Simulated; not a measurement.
Geometry relaxation, with input and output: Al₂O₃ (part 1 of 3)

Al₂O₃ (P1, 40 atoms in the cell), computed with DFT PBEsol, scalar-relativistic, plane waves, PAW, no spin polarisation.

The structure derives from a Materials Project entry. It belongs to a series of runs on one base structure; here: the perfect supercell shaken and relaxed.

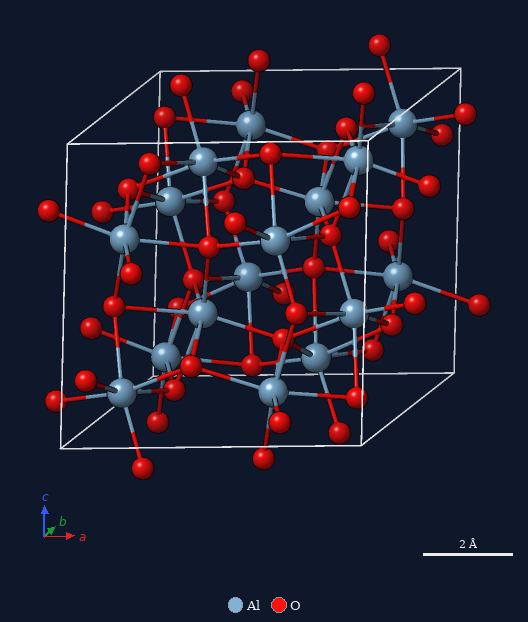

The structure as given in the input (ball-and-stick view of the cell of the calculation, seen slightly off an axis; bonded neighbours outside the cell are drawn too). An atom can appear more than once, as a periodic image.

Results in brief:

```tsv
quantity	value
outcome	converged
space group (tolerance 0.01 Å)	P1 (1) → R-3c (167)
electrons treated	192
free energy	−21915.3943 eV
Fermi energy	10.995 eV
gap on the k-point mesh	7.12 eV
final volume	342.49 Å³
largest force (length of the vector) at the end	0.023 eV/Å
final cell	a = 7.015 Å, b = 7.015 Å, c = 7.015 Å, α = 85.77°, β = 85.77°, γ = 85.77°
hardware	8 threads of Arm Neoverse V1, 24 GiB of memory available, shared host
wall time	17 s (CPU time 2.1 min)
peak memory	1.1 GiB
```

The input:
```yaml
crystal:
  lattice:
    - [-4.7738611996, -2.7561900487, 4.3382850848]
    - [4.7738611996, -2.7561900487, 4.3382850848]
    - [0.0, 5.5123800973, 4.3382850848]
  atoms:
    - { symbol: Al, position: [0.1554697701, 0.1474288089, 0.146270239] }
    - { symbol: Al, position: [0.6450398007, 0.6555805161, 0.1353587946] }
    - { symbol: Al, position: [0.6529249679, 0.1520549959, 0.6391609627] }
    - { symbol: Al, position: [0.1492665762, 0.6529201435, 0.6542769719] }
    - { symbol: Al, position: [0.3547745428, 0.3568598633, 0.3549303532] }
    - { symbol: Al, position: [0.8515226265, 0.8517722238, 0.3535600784] }
    - { symbol: Al, position: [0.8636334567, 0.3491694654, 0.8545263845] }
    - { symbol: Al, position: [0.3498185739, 0.8578124987, 0.8537037332] }
    - { symbol: Al, position: [0.6458839407, 0.6487029031, 0.6497958237] }
    - { symbol: Al, position: [0.1513039146, 0.1502092724, 0.6506544069] }
    - { symbol: Al, position: [0.1474869478, 0.6464319449, 0.1459643355] }
    - { symbol: Al, position: [0.6577401026, 0.1499968644, 0.143392717] }
    - { symbol: Al, position: [0.8544883097, 0.8552653239, 0.8543594905] }
    - { symbol: Al, position: [0.3462914987, 0.3525667338, 0.8534707772] }
    - { symbol: Al, position: [0.3556273614, 0.8439261638, 0.358430564] }
    - { symbol: Al, position: [0.8588234362, 0.3536692982, 0.3500753187] }
    - { symbol: O, position: [0.408250164, 0.5955621891, 0.7412050894] }
    - { symbol: O, position: [0.9123594068, 0.1006603917, 0.7581390388] }
    - { symbol: O, position: [0.9104797847, 0.6014563344, 0.2532897558] }
    - { symbol: O, position: [0.4000784479, 0.0930563663, 0.2438941471] }
    - { symbol: O, position: [0.4064138538, 0.2418545146, 0.5997309273] }
    - { symbol: O, position: [0.892667807, 0.7557473871, 0.598202422] }
    - { symbol: O, position: [0.9067350145, 0.248355132, 0.0978435001] }
    - { symbol: O, position: [0.403730601, 0.7503870205, 0.0904974319] }
    - { symbol: O, position: [0.6038306541, 0.7437100767, 0.4112629846] }
    - { symbol: O, position: [0.093809103, 0.2437085996, 0.4073597204] }
    - { symbol: O, position: [0.0922573637, 0.756637223, 0.9062210855] }
    - { symbol: O, position: [0.6021142601, 0.2455871478, 0.9025712375] }
    - { symbol: O, position: [0.7589815874, 0.4066874646, 0.5954266573] }
    - { symbol: O, position: [0.2523397301, 0.8997894039, 0.5953478773] }
    - { symbol: O, position: [0.2548220745, 0.3932932467, 0.0962724889] }
    - { symbol: O, position: [0.7566387744, 0.9044533166, 0.1004684156] }
    - { symbol: O, position: [0.2490192652, 0.5993282979, 0.4088018891] }
    - { symbol: O, position: [0.7426787846, 0.1033613749, 0.4106203444] }
    - { symbol: O, position: [0.7467441814, 0.5945273594, 0.9019628968] }
    - { symbol: O, position: [0.2472417324, 0.0917366654, 0.910616482] }
    - { symbol: O, position: [0.6102772508, 0.4053135233, 0.2561452678] }
    - { symbol: O, position: [0.1093361444, 0.899763966, 0.2452200726] }
    - { symbol: O, position: [0.0842705208, 0.405470194, 0.7536606278] }
    - { symbol: O, position: [0.5923765165, 0.9063549432, 0.7561405236] }
basis:
  ecutwfc: 420
  xc_grid: 2
kpoints:
  mp_grid: { grid: [2, 2, 2], shift: [0.5, 0.5, 0.5] }
hamiltonian:
  xc: pbesol
scf:
  occupations: { method: gaussian, width: 0.02 }
output:
  forces: true
  stress: false
  eigenvalues: true
relax:
  adjacent_minimum: "off"
  f_tol: 0.03
  max_steps: 25
```

Launch command:
```bash
dft run input.yaml --threads 8 --pin off --max-ram 16384MiB --backend cpu --events-out ev --progress --plain --runs-dir out
```

Log:
```
Engine: dft, aarch64-unknown-linux-gnu
Pseudopotentials: kind: paw
Pseudopotential: Al, paw, valence charge 3, recommended cutoff 420 eV (normal), Al.paw
Pseudopotential: O, paw, valence charge 6, recommended cutoff 420 eV (normal), O.paw
Functional definition: PBEsol
  exchange = pbesol_x
  correlation = pbesol_c
Crystal: 40 atoms, lattice volume = 342.490 Å³
Basis set: ecut = 420 eV, 6681 PW (Γ), exchange–correlation on 96×96×96 points (8 copies of the dense FFT grid, shifted against one another)
Bands: 136, of which v1, the nominal top of the filled ones, is band 96 counted from 1 (95 counted from 0)
Symmetry: 1 space group operations
Space group: P1 (ITA 1), of the structure as read, at distance tolerance 7.0e-5 Å
k-points: 4 of 8 (time reversal used)
Non-local potential: Al, projectors of the file, l = 0: 2, l = 1: 2, l = 2: 1
Non-local potential: O, projectors of the file, l = 0: 2, l = 1: 2, l = 2: 1
PAW form: soft (Blöchl's): semilocal exchange-correlation on the pseudo side does not see the compensation charge
PAW frozen core: Al, regenerated for the run's functional, and the local potential with it (the file was generated under x = pbe(κ = 0.804, μ = 0.2195149727645171), c = pbe(β = 0.06672455060314922))
PAW frozen core: O, regenerated for the run's functional, and the local potential with it (the file was generated under x = pbe(κ = 0.804, μ = 0.2195149727645171), c = pbe(β = 0.06672455060314922))
PAW one-centre angular grid: Al, 110 points (default); XC on 64 Gauss nodes
PAW one-centre angular grid: O, 110 points (default); XC on 64 Gauss nodes
Initial density: superposition of atomic densities (neutral atoms: chi_scale 0, normalization atom), corrected by the library's trained network
Initial wavefunctions: pseudopotential atomic-orbital guess
Functional: x = pbesol(κ = 0.804, μ = 0.12345679012345678), c = pbesol(β = 0.046)
SCF iter   1: F=—  HF=-21914.085799 eV  |F-HF|=—  |Δ(HF+E_count)|=         —  Δρ=1.60e-2  dr2=6.62e-1  ethr=1.77e-3  ⟨swp⟩=7.0  Hψ=2637  notcnv=0  defer=63
preconditioner: auto → Resta (q_TF=auto, 2.477 Å⁻¹)  ε∞=3.6  [insulator: Δε(μ)=6.744 eV  Ē_g=17.174 eV  σ=0.020 eV  W_gap=1.00  n_scr=86 (ndim 8)  ℏωp=27.8 eV  f_vac=0.000  D(μ)=0.00/eV (n_scr^D=0)  ε∞_Penn≈3.6]
SCF iter   2: F=—  HF=-21913.881171 eV  |F-HF|=—  |Δ(HF+E_count)|=   2.05e-1  Δρ=2.08e-3  dr2=6.78e-3  ethr=3.45e-4  ⟨swp⟩=2.0  Hψ=905  notcnv=0  defer=139
SCF iter   3: F=—  HF=-21913.881511 eV  |F-HF|=—  |Δ(HF+E_count)|=   3.40e-4  Δρ=1.11e-3  dr2=2.29e-3  ethr=3.53e-6  ⟨swp⟩=2.8  Hψ=778  notcnv=0  defer=139
SCF iter   4: F=—  HF=-21913.881836 eV  |F-HF|=—  |Δ(HF+E_count)|=   3.25e-4  Δρ=2.11e-4  dr2=1.08e-4  ethr=1.19e-6  ⟨swp⟩=2.0  Hψ=764  notcnv=0  defer=139
iter 5 did not close the SCF: its close was put off for the readings that it lacked (scf_convergence_deferred on its scf_iter line)
SCF iter   5: F=-21913.881824 eV  HF=-21913.881819 eV  |F-HF|=4.53e-6  |Δ(HF+E_count)|=   1.63e-5  Δρ=5.84e-5  dr2=8.61e-6  ethr=5.60e-8  ⟨swp⟩=2.0  Hψ=744  notcnv=0  defer=139
SCF iter   6: F=-21913.881825 eV  HF=-21913.881825 eV  |F-HF|=3.73e-8  |Δ(HF+E_count)|=   5.86e-6  Δρ=1.53e-5  dr2=5.38e-7  ethr=4.49e-9  ⟨swp⟩=13.8  Hψ=3240  notcnv=0
SCF 1 converged in 6 iterations: F = -21913.881825 eV  dr2 = 5.38e-7
  greatest PAW one-centre occupation: 0.860 electrons in one spin orbital (limit 2), on the O atom at site 38 (counted from 0), in its partial waves of l = 0
relax step   1: F+E_penalty+E_count = -21913.88182530 eV  Δ(F+E_penalty+E_count) = +0.000e0 eV  max|allowed force component| = 2.139e0 eV/Å  Δτ_max = 0.0000 Å  (6 SCF iters, dr2 threshold 2.25e-5 eV, accepted)
Initial density: handed on by an earlier stage of this run
Initial wavefunctions: those handed on with the density
iter 1 solved again at ethr=7.51e-5 eV; its pass at ethr=3.10e-3 eV (dr2=1.44e-1 eV) is discarded
SCF iter   1: F=—  HF=-21914.915402 eV  |F-HF|=—  |Δ(HF+E_count)|=         —  Δρ=6.17e-3  dr2=1.47e-1  ethr=7.51e-5  ⟨swp⟩=2.0  Hψ=1641  notcnv=0  defer=143
preconditioner: auto → Resta (q_TF=auto, 2.477 Å⁻¹)  ε∞=3.6  [insulator: Δε(μ)=7.006 eV  Ē_g=17.345 eV  σ=0.020 eV  W_gap=1.00  n_scr=86 (ndim 8)  ℏωp=27.8 eV  f_vac=0.000  D(μ)=0.00/eV (n_scr^D=0)  ε∞_Penn≈3.6]
SCF iter   2: F=—  HF=-21914.874489 eV  |F-HF|=—  |Δ(HF+E_count)|=   4.09e-2  Δρ=3.05e-3  dr2=3.61e-2  ethr=7.51e-5  ⟨swp⟩=4.0  Hψ=716  notcnv=0  defer=143
SCF iter   3: F=—  HF=-21914.861837 eV  |F-HF|=—  |Δ(HF+E_count)|=   1.27e-2  Δρ=1.03e-3  dr2=2.81e-3  ethr=1.88e-5  ⟨swp⟩=2.2  Hψ=816  notcnv=0  defer=143
SCF iter   4: F=—  HF=-21914.861122 eV  |F-HF|=—  |Δ(HF+E_count)|=   7.15e-4  Δρ=2.62e-4  dr2=2.09e-4  ethr=1.46e-6  ⟨swp⟩=2.2  Hψ=745  notcnv=0  defer=143
SCF iter   5: F=-21914.861074 eV  HF=-21914.861079 eV  |F-HF|=5.14e-6  |Δ(HF+E_count)|=   4.27e-5  Δρ=5.89e-5  dr2=1.08e-5  ethr=5.21e-8  ⟨swp⟩=14.5  Hψ=3367  notcnv=0
SCF 2 converged in 5 iterations: F = -21914.861074 eV  dr2 = 1.08e-5
  greatest PAW one-centre occupation: 0.859 electrons in one spin orbital (limit 2), on the O atom at site 38 (counted from 0), in its partial waves of l = 0
relax step   2: F+E_penalty+E_count = -21914.86107372 eV  Δ(F+E_penalty+E_count) = -9.792e-1 eV  max|allowed force component| = 1.353e0 eV/Å  Δτ_max = 0.0616 Å  (5 SCF iters, dr2 threshold 1.00e-4 eV, accepted)
SCF iter   1: F=—  HF=-21915.477919 eV  |F-HF|=—  |Δ(HF+E_count)|=         —  Δρ=7.52e-3  dr2=2.12e-1  ethr=9.84e-4  ⟨swp⟩=4.0  Hψ=1272  notcnv=0  defer=143
preconditioner: auto → Resta (q_TF=auto, 2.477 Å⁻¹)  ε∞=3.6  [insulator: Δε(μ)=7.121 eV  Ē_g=17.367 eV  σ=0.020 eV  W_gap=1.00  n_scr=86 (ndim 8)  ℏωp=27.8 eV  f_vac=0.000  D(μ)=0.00/eV (n_scr^D=0)  ε∞_Penn≈3.6]
SCF iter   2: F=—  HF=-21915.414008 eV  |F-HF|=—  |Δ(HF+E_count)|=   6.39e-2  Δρ=3.72e-3  dr2=5.27e-2  ethr=1.10e-4  ⟨swp⟩=2.5  Hψ=783  notcnv=0  defer=143
SCF iter   3: F=—  HF=-21915.395497 eV  |F-HF|=—  |Δ(HF+E_count)|=   1.85e-2  Δρ=1.38e-3  dr2=4.54e-3  ethr=2.75e-5  ⟨swp⟩=3.0  Hψ=719  notcnv=0  defer=143
SCF iter   4: F=—  HF=-21915.394337 eV  |F-HF|=—  |Δ(HF+E_count)|=   1.16e-3  Δρ=3.45e-4  dr2=2.72e-4  ethr=2.36e-6  ⟨swp⟩=2.2  Hψ=754  notcnv=0  defer=143
SCF iter   5: F=-21915.394291 eV  HF=-21915.394301 eV  |F-HF|=1.05e-5  |Δ(HF+E_count)|=   3.52e-5  Δρ=7.51e-5  dr2=1.69e-5  ethr=5.21e-8  ⟨swp⟩=14.5  Hψ=3709  notcnv=0
SCF 3 converged in 5 iterations: F = -21915.394291 eV  dr2 = 1.69e-5
  greatest PAW one-centre occupation: 0.857 electrons in one spin orbital (limit 2), on the O atom at site 20 (counted from 0), in its partial waves of l = 0
relax step   3: F+E_penalty+E_count = -21915.39429097 eV  Δ(F+E_penalty+E_count) = -5.332e-1 eV  max|allowed force component| = 2.253e-2 eV/Å  Δτ_max = 0.0826 Å  (5 SCF iters, dr2 threshold 1.00e-4 eV, accepted)
iter 1 solved again at ethr=8.79e-9 eV; its pass at ethr=3.10e-3 eV (dr2=1.69e-5 eV) is discarded
SCF iter   1: F=—  HF=-21915.395262 eV  |F-HF|=—  |Δ(HF+E_count)|=         —  Δρ=7.49e-5  dr2=1.69e-5  ethr=8.79e-9  ⟨swp⟩=1.0  Hψ=1288  notcnv=0
preconditioner: auto → Resta (q_TF=auto, 2.477 Å⁻¹)  ε∞=3.6  [insulator: Δε(μ)=7.123 eV  Ē_g=17.361 eV  σ=0.020 eV  W_gap=1.00  n_scr=86 (ndim 8)  ℏωp=27.8 eV  f_vac=0.000  D(μ)=0.00/eV (n_scr^D=0)  ε∞_Penn≈3.6]
SCF iter   2: F=—  HF=-21915.394299 eV  |F-HF|=—  |Δ(HF+E_count)|=   9.63e-4  Δρ=2.97e-5  dr2=3.15e-6  ethr=8.79e-9  ⟨swp⟩=2.8  Hψ=705  notcnv=0
SCF iter   3: F=—  HF=-21915.394299 eV  |F-HF|=—  |Δ(HF+E_count)|=   1.05e-8  Δρ=1.66e-5  dr2=1.13e-6  ethr=1.64e-9  ⟨swp⟩=2.0  Hψ=741  notcnv=0
SCF iter   4: F=-21915.394299 eV  HF=-21915.394299 eV  |F-HF|=2.54e-8  |Δ(HF+E_count)|=   3.93e-8  Δρ=3.98e-6  dr2=3.52e-8  ethr=5.21e-11  ⟨swp⟩=5.8  Hψ=2213  notcnv=0
SCF 4 converged in 4 iterations: F = -21915.394299 eV  dr2 = 3.52e-8
relax step   4: F+E_penalty+E_count = -21915.39429874 eV  Δ(F+E_penalty+E_count) = -7.763e-6 eV  max|allowed force component| = 2.316e-2 eV/Å  Δτ_max = 0.0000 Å  (4 SCF iters, accepted)
```

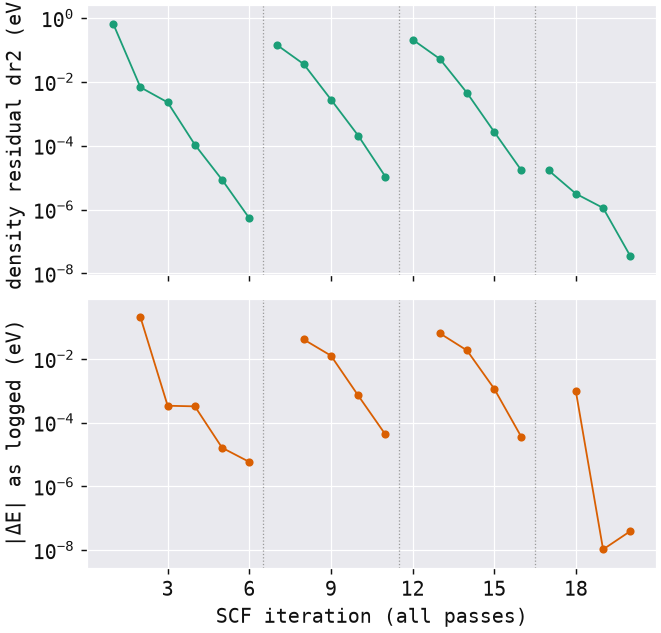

Convergence of the self-consistent field: density residual dr2 and size of the energy change against the SCF iteration. The dotted lines part the SCF passes of the relaxation: geometry steps, rejected trials and re-solves on a re-selected basis. The passes take 6, 5, 5 and 4 iterations.

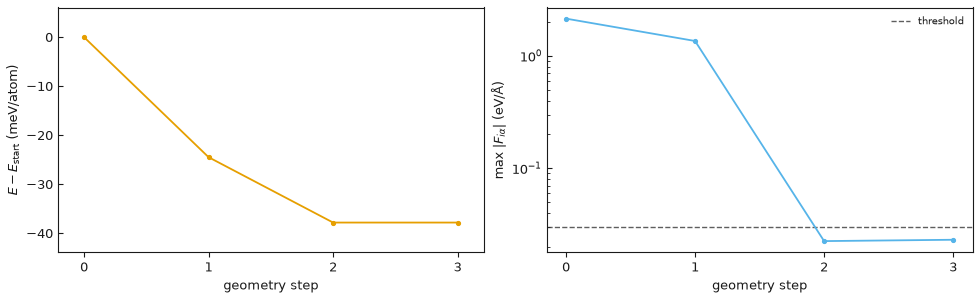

Progress of the relaxation, step by step (the first geometry is step 0 here and step 1 in the log).
